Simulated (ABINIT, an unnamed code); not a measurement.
# Quasiparticle gap of WO3 (Pm-3m) in ABINIT, part 2 of 3

Wanted: ground state, empty states, screening and self-energy for WO3 (Pm-3m).

ABINIT 10.8.3; LDA and many-body steps on it, plane waves. Known limits of the many-body steps: not at the basis limit; no spin-orbit coupling; coarse k mesh.

So far. Step 2 (Ground state): The gap is indirect, with the least direct gap 1.06 eV higher.

### 3. Bands along the symmetry lines

Level of this step: DFT, LDA, plane waves, norm-conserving pseudopotentials (ABINIT).

The cheap functional maps the bands first; the places of the edges decide which points the dearer methods must see.

run.abi reads:

```
acell 3*1.0 Angstrom
rprim 
  3.806204750000 0.000000000000 0.000000000000
  0.000000000000 3.806204750000 0.000000000000
  0.000000000000 0.000000000000 3.806204750000
ntypat 2
znucl 74 8
natom 4
typat 1 2 2 2
xred 
  0.000000000000 0.000000000000 0.000000000000
  0.000000000000 0.000000000000 0.500000000000
  0.000000000000 0.500000000000 0.000000000000
  0.500000000000 0.000000000000 0.000000000000
pp_dirpath "pseudos"
pseudos "W.upf, O.upf"
ecut 36
iscf -2
irdden 1
kptopt 0
nkpt 50
kpt 
  0.00000000 0.00000000 0.00000000
  0.00000000 0.06250000 0.00000000
  0.00000000 0.12500000 0.00000000
  0.00000000 0.18750000 0.00000000
  0.00000000 0.25000000 0.00000000
  0.00000000 0.31250000 0.00000000
  0.00000000 0.37500000 0.00000000
  0.00000000 0.43750000 0.00000000
  0.00000000 0.50000000 0.00000000
  0.06250000 0.50000000 0.00000000
  0.12500000 0.50000000 0.00000000
  0.18750000 0.50000000 0.00000000
  0.25000000 0.50000000 0.00000000
  0.31250000 0.50000000 0.00000000
  0.37500000 0.50000000 0.00000000
  0.43750000 0.50000000 0.00000000
  0.50000000 0.50000000 0.00000000
  0.43750000 0.43750000 0.00000000
  0.37500000 0.37500000 0.00000000
  0.31250000 0.31250000 0.00000000
  0.25000000 0.25000000 0.00000000
  0.18750000 0.18750000 0.00000000
  0.12500000 0.12500000 0.00000000
  0.06250000 0.06250000 0.00000000
  0.00000000 0.00000000 0.00000000
  0.06250000 0.06250000 0.06250000
  0.12500000 0.12500000 0.12500000
  0.18750000 0.18750000 0.18750000
  0.25000000 0.25000000 0.25000000
  0.31250000 0.31250000 0.31250000
  0.37500000 0.37500000 0.37500000
  0.43750000 0.43750000 0.43750000
  0.50000000 0.50000000 0.50000000
  0.43750000 0.50000000 0.43750000
  0.37500000 0.50000000 0.37500000
  0.31250000 0.50000000 0.31250000
  0.25000000 0.50000000 0.25000000
  0.18750000 0.50000000 0.18750000
  0.12500000 0.50000000 0.12500000
  0.06250000 0.50000000 0.06250000
  0.00000000 0.50000000 0.00000000
  0.50000000 0.50000000 0.50000000
  0.50000000 0.50000000 0.43750000
  0.50000000 0.50000000 0.37500000
  0.50000000 0.50000000 0.31250000
  0.50000000 0.50000000 0.25000000
  0.50000000 0.50000000 0.18750000
  0.50000000 0.50000000 0.12500000
  0.50000000 0.50000000 0.06250000
  0.50000000 0.50000000 0.00000000
istwfk *1
nband 23
nbdbuf 2
tolwfr 1e-08
nstep 40
prtwf 0
prtvol 0
indata_prefix "in"
outdata_prefix "out"
tmpdata_prefix "tmp"
```

Launch:

```console
> OMP_NUM_THREADS=1 mpirun -n 4 abinit run.abi > log
```

Numbers of over 12 decimals in the logs are rounded to 6 here.

The program printed:

```text
.Version 10.8.3 of ABINIT. v10.8.2 released Aug 2026.

 Symmetries : space group Pm -3 m (#221); Bravais cP (primitive cubic)
[... echo of the input left out ...]
== DATASET  1 ==================================================================
-   mpi_nproc: 4, omp_nthreads: 1 (-1 if OMP is not activated)

--- !DatasetInfo
iteration_state: {dtset: 1, }
dimensions: {natom: 4, nkpt: 50, mband: 23, nsppol: 1, nspinor: 1, nspden: 1, mpw: 3887, }
cutoff_energies: {ecut:  36.0, pawecutdg:  -1.0, }
electrons: {nelect:   3.20000000E+01, charge:   0.00000000E+00, occopt:   1.00000000E+00, tsmear:   1.00000000E-02, }

 Real(R)+Recip(G) space primitive vectors, cartesian coordinates (Bohr,Bohr^-1):
 R(1)=  7.1926846  0.0000000  0.0000000  G(1)=  0.1390301  0.0000000  0.0000000
 R(2)=  0.0000000  7.1926846  0.0000000  G(2)=  0.0000000  0.1390301  0.0000000
 R(3)=  0.0000000  0.0000000  7.1926846  G(3)=  0.0000000  0.0000000  0.1390301
 Unit cell volume ucvol=  3.7211146E+02 bohr^3
 Angles (23,13,12)=  9.00000000E+01  9.00000000E+01  9.00000000E+01 degrees

 getcut: wavevector=  0.0000  0.0000  0.0000  ngfft=  40  40  40
         ecut(hartree)=     36.000   => boxcut(ratio)=   2.05898

--- Pseudopotential description ------------------------------------------------
- W Generated using ONCVPSP code by D. R. Hamann
- 74.00000  14.00000  180309                  znucl, zion, pspdat
12 -1012 3 -1 1380                            pspcod,pspxc,lmax,lloc,mmax
     nproj     2     2     2     2
  pspatm : epsatm=   11.27607432
         --- l  ekb(1:nproj) -->
             0   13.067706    1.861453
             1    9.142164    1.419943
             2    4.508223    0.515609
[...]
pspatm: atomic psp has been read  and splines computed

- O Generated using ONCVPSP code by D. R. Hamann
-  8.00000   6.00000  201201                  znucl, zion, pspdat
12 -1012 2 -1 926                             pspcod,pspxc,lmax,lloc,mmax
     nproj     2     2     1     0
  pspatm : epsatm=    6.27558587
         --- l  ekb(1:nproj) -->
[...]
2   -1.033686
 pspatm: atomic psp has been read  and splines computed

--------------------------------------------------------------------------------

================================================================================
 prteigrs : about to open file out_EIG
 Non-SCF case, kpt    1 (  0.00000  0.00000  0.00000), residuals and eigenvalues=
  6.89E-09  1.75E-09  2.44E-09  5.13E-09  6.73E-09  2.33E-09  5.49E-09  2.55E-09
  4.71E-09  6.33E-09  3.96E-09  5.61E-09  6.54E-09  2.21E-09  6.02E-09  5.72E-09
  2.36E-09  4.82E-09  8.48E-09  9.26E-09  4.60E-09  3.34E-09  5.64E-05
 -2.6210E+00 -1.3049E+00 -1.3049E+00 -1.3049E+00 -5.3834E-01 -5.0744E-01
 -5.0744E-01  1.2308E-02  1.2308E-02  1.2308E-02  8.4199E-02  8.4199E-02
  8.4199E-02  8.8370E-02  8.8370E-02  8.8370E-02  1.4724E-01  1.4724E-01
[...]
3.2730E-01  3.9790E-01  5.0385E-01  5.7394E-01  5.7397E-01
 Non-SCF case, kpt   50 (  0.50000  0.50000  0.00000), residuals and eigenvalues=
[...]
-4.5975E-01 -1.3641E-01 -1.2532E-01 -7.6231E-02 -2.3487E-03 -2.3487E-03
  4.4301E-02  5.6534E-02  5.6534E-02  1.2705E-01  2.7753E-01  2.7753E-01
  3.2727E-01  3.8839E-01  5.0678E-01  5.7263E-01  5.7269E-01

--- !ResultsGS
iteration_state: {dtset: 1, }
comment   : Summary of ground state results
lattice_vectors:
- [  7.1926846,   0.0000000,   0.0000000, ]
- [  0.0000000,   7.1926846,   0.0000000, ]
- [  0.0000000,   0.0000000,   7.1926846, ]
lattice_lengths: [   7.19268,    7.19268,    7.19268, ]
lattice_angles: [ 90.000,  90.000,  90.000, ] # degrees, (23, 13, 12)
lattice_volume:   3.7211146E+02
convergence: {deltae:  0.000E+00, res2:  0.000E+00, residm:  9.983E-09, diffor:  0.000E+00, }
etotal    :  -1.25525933E+02
entropy   :   0.00000000E+00
fermie    :   1.27486584E-01
cartesian_stress_tensor: null
pressure_GPa: null
xred      :
- [  0.0000E+00,   0.0000E+00,   0.0000E+00,  W]
- [  0.0000E+00,   0.0000E+00,   5.0000E-01,  O]
- [  0.0000E+00,   5.0000E-01,   0.0000E+00,  O]
- [  5.0000E-01,   0.0000E+00,   0.0000E+00,  O]
cartesian_forces: null
force_length_stats: {min: null, max: null, mean: null, }

 Integrated electronic density in atomic spheres:
 ------------------------------------------------
 Atom  Sphere_radius  Integrated_density
[...]
================================================================================

 ----iterations are completed or convergence reached----

 Mean square residual over all n,k,spin=   52.411E-10; max=  99.826E-10
 reduced coordinates (array xred) for    4 atoms
[...]
0.000000000000      0.500000000000      0.000000000000
       0.500000000000      0.000000000000      0.000000000000

 cartesian coordinates (angstrom) at end:
    1      0.000000     0.000000     0.000000
    2      0.000000     0.000000     1.903102
    3      0.000000     1.903102     0.000000
    4      1.903102     0.000000     0.000000
 length scales=  1.889726125908  1.889726125908  1.889726125908 bohr
              =  1.000000000000  1.000000000000  1.000000000000 angstroms
 prteigrs : about to open file out_EIG
 Eigenvalues (hartree) for nkpt=  50  k points:
 kpt#   1, nband= 23, wtk=  1.00000, kpt=  0.0000  0.0000  0.0000 (reduced coord)
[...]
kpt#   2, nband= 23, wtk=  1.00000, kpt=  0.0000  0.0625  0.0000 (reduced coord)
[...]
kpt#   3, nband= 23, wtk=  1.00000, kpt=  0.0000  0.1250  0.0000 (reduced coord)
[...]
kpt#  49, nband= 23, wtk=  1.00000, kpt=  0.5000  0.5000  0.0625 (reduced coord)
[...]
0.27866    0.27866    0.32730    0.39790    0.50385    0.57394    0.57397
 kpt#  50, nband= 23, wtk=  1.00000, kpt=  0.5000  0.5000  0.0000 (reduced coord)
  -2.62095   -1.30739   -1.30739   -1.30460   -0.51592   -0.45975   -0.45975   -0.13641
  -0.12532   -0.07623   -0.00235   -0.00235    0.04430    0.05653    0.05653    0.12705
   0.27753    0.27753    0.32727    0.38839    0.50678    0.57263    0.57269

== END DATASET(S) ==============================================================
================================================================================

 -outvars: echo values of variables after computation  --------
            nband          23
             nkpt          50
          spgroup         221
 [... the other variables as echoed above ...]

 Calculation completed.
```

This step gave:

```yaml
gap: 0.5374 eV
k_of_the_valence_top: 0.5, 0.5, 0.5
k_of_the_conduction_bottom: 0, 0, 0
least_direct_gap: 1.602 eV
```

The gap is 0.537 eV, as in the run before at this level.

The electronic bands at the labelled points (eV, zero at the top of the highest filled band):

| point | band 13 | band 14 | band 15 | band 16 | band 17 | band 18 | band 19 | band 20 |
| --- | --- | --- | --- | --- | --- | --- | --- | --- |
| Γ | -1.18 | -1.06 | -1.06 | -1.06 | 0.54 | 0.54 | 0.54 | 5.64 |
| X | -2.49 | -1.48 | -1.08 | -1.08 | 0.59 | 4.06 | 4.06 | 5.66 |
| M | -2.26 | -1.93 | -1.93 | -0.01 | 4.08 | 4.08 | 5.44 | 7.10 |
| Γ | -1.18 | -1.06 | -1.06 | -1.06 | 0.54 | 0.54 | 0.54 | 5.64 |
| R | -5.44 | 0.00 | 0.00 | 0.00 | 5.46 | 5.46 | 5.46 | 8.74 |
| X | -2.49 | -1.48 | -1.08 | -1.08 | 0.59 | 4.06 | 4.06 | 5.66 |
| jump to R | -5.44 | 0.00 | 0.00 | 0.00 | 5.46 | 5.46 | 5.46 | 8.74 |
| M | -2.26 | -1.93 | -1.93 | -0.01 | 4.08 | 4.08 | 5.44 | 7.10 |

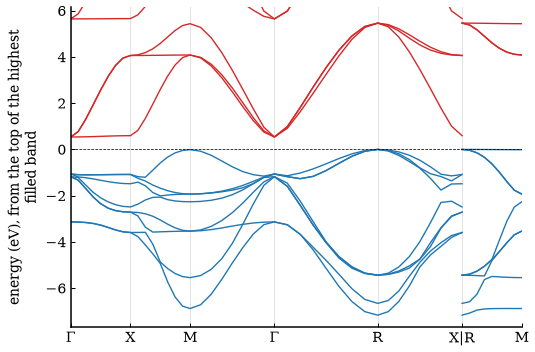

Electronic bands along the path; lines of filled and empty bands in two colours.

### 4. Empty states on the mesh, 4×4×4 mesh, 47 bands

The sums over transitions need many empty states on a uniform mesh; this step solves for them.

run.abi reads:

```
acell 3*1.0 Angstrom
rprim 
  3.806204750000 0.000000000000 0.000000000000
  0.000000000000 3.806204750000 0.000000000000
  0.000000000000 0.000000000000 3.806204750000
ntypat 2
znucl 74 8
natom 4
typat 1 2 2 2
xred 
  0.000000000000 0.000000000000 0.000000000000
  0.000000000000 0.000000000000 0.500000000000
  0.000000000000 0.500000000000 0.000000000000
  0.500000000000 0.000000000000 0.000000000000
pp_dirpath "pseudos"
pseudos "W.upf, O.upf"
ecut 36
ngkpt 4 4 4
nshiftk 1
shiftk 0 0 0
kptopt 1
chksymbreak 0
iscf -2
irdden 1
istwfk *1
nband 47
nbdbuf 4
tolwfr 1e-09
nstep 60
prtvol 0
indata_prefix "in"
outdata_prefix "out"
tmpdata_prefix "tmp"
```

The program printed:

```text
.Version 10.8.3 of ABINIT. v10.8.2 released Aug 2026.

 Symmetries : space group Pm -3 m (#221); Bravais cP (primitive cubic)
[... echo of the input left out ...]
== DATASET  1 ==================================================================
-   mpi_nproc: 4, omp_nthreads: 1 (-1 if OMP is not activated)

--- !DatasetInfo
iteration_state: {dtset: 1, }
dimensions: {natom: 4, nkpt: 10, mband: 47, nsppol: 1, nspinor: 1, nspden: 1, mpw: 3887, }
cutoff_energies: {ecut:  36.0, pawecutdg:  -1.0, }
electrons: {nelect:   3.20000000E+01, charge:   0.00000000E+00, occopt:   1.00000000E+00, tsmear:   1.00000000E-02, }

 Real(R)+Recip(G) space primitive vectors, cartesian coordinates (Bohr,Bohr^-1):
 R(1)=  7.1926846  0.0000000  0.0000000  G(1)=  0.1390301  0.0000000  0.0000000
 R(2)=  0.0000000  7.1926846  0.0000000  G(2)=  0.0000000  0.1390301  0.0000000
 R(3)=  0.0000000  0.0000000  7.1926846  G(3)=  0.0000000  0.0000000  0.1390301
 Unit cell volume ucvol=  3.7211146E+02 bohr^3
 Angles (23,13,12)=  9.00000000E+01  9.00000000E+01  9.00000000E+01 degrees

 getcut: wavevector=  0.0000  0.0000  0.0000  ngfft=  40  40  40
         ecut(hartree)=     36.000   => boxcut(ratio)=   2.05898

--- Pseudopotential description ------------------------------------------------
- W Generated using ONCVPSP code by D. R. Hamann
- 74.00000  14.00000  180309                  znucl, zion, pspdat
12 -1012 3 -1 1380                            pspcod,pspxc,lmax,lloc,mmax
     nproj     2     2     2     2
  pspatm : epsatm=   11.27607432
         --- l  ekb(1:nproj) -->
             0   13.067706    1.861453
             1    9.142164    1.419943
             2    4.508223    0.515609
[...]
pspatm: atomic psp has been read  and splines computed

- O Generated using ONCVPSP code by D. R. Hamann
-  8.00000   6.00000  201201                  znucl, zion, pspdat
12 -1012 2 -1 926                             pspcod,pspxc,lmax,lloc,mmax
     nproj     2     2     1     0
  pspatm : epsatm=    6.27558587
         --- l  ekb(1:nproj) -->
[...]
2   -1.033686
 pspatm: atomic psp has been read  and splines computed

--------------------------------------------------------------------------------

================================================================================
 prteigrs : about to open file out_EIG
 Non-SCF case, kpt    1 (  0.00000  0.00000  0.00000), residuals and eigenvalues=
  4.09E-10  1.31E-10  2.82E-10  8.13E-10  4.70E-10  7.37E-11  4.84E-10  1.86E-10
  2.87E-10  4.06E-10  2.60E-10  6.57E-10  6.66E-10  1.46E-10  3.44E-10  4.07E-10
  2.10E-10  2.66E-10  8.38E-10  1.10E-10  4.61E-10  7.87E-10  1.37E-10  7.91E-10
[...]
6.11E-10  8.11E-10  3.92E-10  1.87E-09  3.30E-09  3.92E-09  3.58E-08
 -2.6210E+00 -1.3049E+00 -1.3049E+00 -1.3049E+00 -5.3834E-01 -5.0744E-01
 -5.0744E-01  1.2308E-02  1.2308E-02  1.2308E-02  8.4199E-02  8.4199E-02
  8.4199E-02  8.8370E-02  8.8370E-02  8.8370E-02  1.4724E-01  1.4724E-01
  1.4724E-01  3.3490E-01  3.3490E-01  3.6615E-01  6.4245E-01  6.4245E-01
  6.4683E-01  7.3337E-01  7.3337E-01  7.3337E-01  9.2277E-01  9.2277E-01
  9.2277E-01  1.0044E+00  1.0447E+00  1.0601E+00  1.0601E+00  1.0601E+00
  1.0905E+00  1.0905E+00  1.0905E+00  1.2209E+00  1.2209E+00  1.2209E+00
  1.4874E+00  1.4874E+00  1.4874E+00  1.4991E+00  1.4991E+00
 prteigrs : prtvol=0 or 1, do not print more k-points.

--- !ResultsGS
iteration_state: {dtset: 1, }
comment   : Summary of ground state results
lattice_vectors:
- [  7.1926846,   0.0000000,   0.0000000, ]
- [  0.0000000,   7.1926846,   0.0000000, ]
- [  0.0000000,   0.0000000,   7.1926846, ]
lattice_lengths: [   7.19268,    7.19268,    7.19268, ]
lattice_angles: [ 90.000,  90.000,  90.000, ] # degrees, (23, 13, 12)
lattice_volume:   3.7211146E+02
convergence: {deltae:  0.000E+00, res2:  0.000E+00, residm:  9.950E-10, diffor:  0.000E+00, }
etotal    :  -1.25525933E+02
entropy   :   0.00000000E+00
fermie    :   1.27486584E-01
cartesian_stress_tensor: null
pressure_GPa: null
xred      :
- [  0.0000E+00,   0.0000E+00,   0.0000E+00,  W]
- [  0.0000E+00,   0.0000E+00,   5.0000E-01,  O]
- [  0.0000E+00,   5.0000E-01,   0.0000E+00,  O]
- [  5.0000E-01,   0.0000E+00,   0.0000E+00,  O]
cartesian_forces: null
force_length_stats: {min: null, max: null, mean: null, }

 Integrated electronic density in atomic spheres:
 ------------------------------------------------
 Atom  Sphere_radius  Integrated_density
[...]
================================================================================

 ----iterations are completed or convergence reached----

 Mean square residual over all n,k,spin=   45.179E-11; max=  99.495E-11
 reduced coordinates (array xred) for    4 atoms
[...]
0.000000000000      0.500000000000      0.000000000000
       0.500000000000      0.000000000000      0.000000000000

 cartesian coordinates (angstrom) at end:
    1      0.000000     0.000000     0.000000
    2      0.000000     0.000000     1.903102
    3      0.000000     1.903102     0.000000
    4      1.903102     0.000000     0.000000
 length scales=  1.889726125908  1.889726125908  1.889726125908 bohr
              =  1.000000000000  1.000000000000  1.000000000000 angstroms
 prteigrs : about to open file out_EIG
 Eigenvalues (hartree) for nkpt=  10  k points:
 kpt#   1, nband= 47, wtk=  0.01563, kpt=  0.0000  0.0000  0.0000 (reduced coord)
[...]
0.64683    0.73337    0.73337    0.73337    0.92277    0.92277    0.92277    1.00435
   1.04472    1.06006    1.06006    1.06006    1.09046    1.09046    1.09046    1.22088
   1.22088    1.22088    1.48738    1.48738    1.48738    1.49914    1.49914
 prteigrs : prtvol=0 or 1, do not print more k-points.

== END DATASET(S) ==============================================================
================================================================================

 -outvars: echo values of variables after computation  --------
            nband          47
             nkpt          10
          spgroup         221
 [... the other variables as echoed above ...]

 Calculation completed.
```

Numbers from this step:

- gap: 0.5374 eV
- k of the valence top: 0.5, 0.5, 0.5
- k of the conduction bottom: 0, 0, 0
- least direct gap: 1.602 eV
- k points computed: 10
- lowest point of the top converged band, above the valence top: 31.47 eV

On this mesh the gap is 0.537 eV.

### 5. Screening, 4×4×4 mesh, 43 bands, screening to 98 eV

The RPA dielectric matrix is built and inverted for each q.

This step: RPA screening on LDA, plane waves, norm-conserving pseudopotentials.

run.abi: that of step 4 with these lines changed.

```diff
@@ -22,10 +22,11 @@
 chksymbreak 0
-iscf -2
-irdden 1
 istwfk *1
-nband 47
-nbdbuf 4
-tolwfr 1e-09
-nstep 60
-prtvol 0
+occopt 1
+irdwfk 1
+optdriver 3
+nband 43
+ecuteps 3.6
+inclvkb 2
+awtr 1
+symchi 1
 indata_prefix "in"
```

The program printed:

```text
.Version 10.8.3 of ABINIT. v10.8.2 released Aug 2026.

 Symmetries : space group Pm -3 m (#221); Bravais cP (primitive cubic)
[... echo of the input left out ...]
== DATASET  1 ==================================================================
-   mpi_nproc: 4, omp_nthreads: 1 (-1 if OMP is not activated)

--- !DatasetInfo
iteration_state: {dtset: 1, }
dimensions: {natom: 4, nkpt: 10, mband: 43, nsppol: 1, nspinor: 1, nspden: 1, mpw: 3887, }
cutoff_energies: {ecut:  36.0, pawecutdg:  -1.0, }
electrons: {nelect:   3.20000000E+01, charge:   0.00000000E+00, occopt:   1.00000000E+00, tsmear:   1.00000000E-02, }

 SCREENING: Calculation of the susceptibility and dielectric matrices

 Based on a program developped by R.W. Godby, V. Olevano, G. Onida, and L. Reining.
 Incorporated in ABINIT by V. Olevano, G.-M. Rignanese, and M. Torrent.
.Using double precision arithmetic ; gwpc =  8

[... cell and pseudopotentials left out ...]
--------------------------------------------------------------------------------

 ==== K-mesh for the wavefunctions ====
 Number of points in the irreducible wedge :    10
[... list of points left out ...]
 Together with 48 symmetry operations and time-reversal symmetry
 yields    64 points in the full Brillouin Zone.

 ==== Q-mesh for the screening function ====
 Number of points in the irreducible wedge :    10
[... list of points left out ...]
 Together with 48 symmetry operations and time-reversal symmetry
 yields    64 points in the full Brillouin Zone.

 setmesh: FFT mesh size selected  =    25x   25x   25
          total number of points  =        15625

 vcoul_init : cutoff-mode = AUXILIARY_FUNCTION
 q-points for optical limit:   1
     1)      0.000010    0.000020    0.000030

- screening: taking advantage of time-reversal symmetry
- Maximum band index for partially occupied states nbvw = 16
- Remaining bands to be divided among processors   nbcw = 27
- Number of bands treated by each node ~6

 Number of electrons calculated from density =   32.0000; Expected =   32.0000
 average of density, n =  0.085996
 r_s =    1.4054
 omega_plasma =   28.2875 [eV]

 calculating chi0 at frequencies [eV] :
  1    0.000000E+00    0.000000E+00
  2    0.000000E+00    2.828747E+01

--------------------------------------------------------------------------------
  q-point number  1        q = ( 0.000000, 0.000000, 0.000000) [r.l.u.]
--------------------------------------------------------------------------------
[... chi0 elements left out ...]
 For q-point:  0.000010 0.000020 0.000030
  dielectric constant =  16.5359
  dielectric constant without local fields =  17.2087

  Average fulfillment of the sum rule on Im[epsilon] for q-point    1 :     34.60  [%]
[... wings left out ...]
  q-point number  2        q = ( 0.250000, 0.000000, 0.000000) [r.l.u.]
--------------------------------------------------------------------------------
[... chi0 elements left out ...]
  Average fulfillment of the sum rule on Im[epsilon] for q-point    2 :     59.66  [%]

 [... 8 further q-points ...]
```

Numbers from this step:

```yaml
eps_infinity_with_local_fields_on_this_mesh_along_the_program_s_q_direction: 16.54
the_same_without_local_fields: 17.21
plasma_frequency: 28.29 eV
plane_waves_in_the_screening_matrix: 123
```

Local fields lower ε∞ by 4 %. On a Γ-centred mesh this coarse the value itself is usually too large, while a short band sum pulls it down.

(Continued in part 3 of 3.)

[Paths, hosts, dates, memory and timing lines, banners, echoed tables and standing remarks are left out of the program output.]

[Logs are printed without paths, hosts, clocks, repeated set-up lines and the standing remarks that a program may print on its own settings, such as how far it seeks lower states.]

[Runs of the session that timed out or met a known fault of the program may be left out.]

[Hosts, paths, dates, database ids (printed as entryN), source tags and the programs' standing remarks are cut or masked in the printed files.]

[G0W0 gaps are taken among the corrected bands and points alone; a level outside them can change the order at an edge.]

[Where the unnamed code stands beside ABINIT at settings called matched, ABINIT's density can come from a denser mesh and the files from another edition; pairs whose starting gaps differed by over 0.03 eV were left out, so agreement reads better than it is.]
